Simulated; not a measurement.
# Atoms in NbCrP

NbCrP (space group Pnma, No. 62), with a = 6.143 Å, b = 3.455 Å and c = 7.239 Å. Cell and atoms were relaxed with PBEsol with D3(BJ) dispersion.

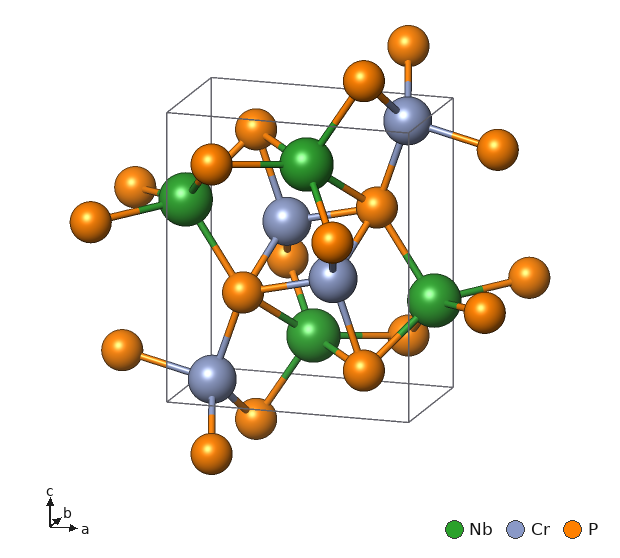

Thin lines mark the conventional cell. Atoms beyond the cell are drawn where they complete the neighbours of those inside.

**By how many P atoms is Nb surrounded, and in which shape?** Five P, at the corners of a square pyramid, 2.55–2.64 Å away.

**How many P atoms surround each Cr, and how far away?** Four P, 2.28–2.37 Å away.

Cost of the run (cell relaxation, PBEsol+D3(BJ), spin-polarised, NbCrP, 12 atoms, k-mesh 6×8×4, cutoff 420 eV): 38 s of wall time on 8 threads of AMD EPYC 9R45 (Zen 5), shared host.
